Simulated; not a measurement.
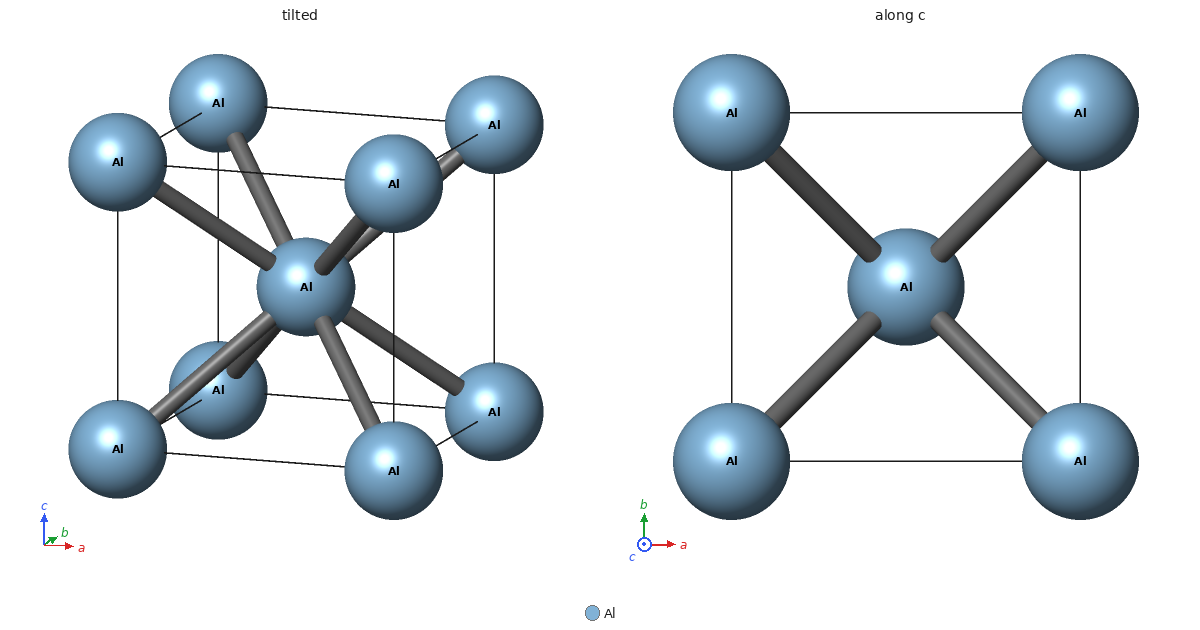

The image is a ball-and-stick drawing of a crystal, viewed slightly off an axis and along the c axis. The edges of the conventional unit cell are marked.

The element is aluminium. The structure has Im-3m (No. 229) symmetry and a body-centred cubic lattice. The prototype is body-centred cubic (W type). The cell holds two atoms. Al is coordinated by eight Al in a cubic arrangement. The bonds build a three-dimensional framework.

The initial geometry was a structure listed in the Materials Project. The atoms were relaxed in a fixed cell with DFT PBE, scalar-relativistic, plane waves, PAW.

At this level of theory the cell isn't at rest (compressed, at 4 GPa), so its distances can differ from those at equilibrium, the more so the softer the solid.

The PBE relaxation behind this took 1.6 s of wall time on one thread (processor not recorded). The command was `dft run input.yaml --threads 1 --pin off --max-ram 1331MiB --backend cpu --events-out ev --progress --plain --runs-dir out`. The program was a development build.
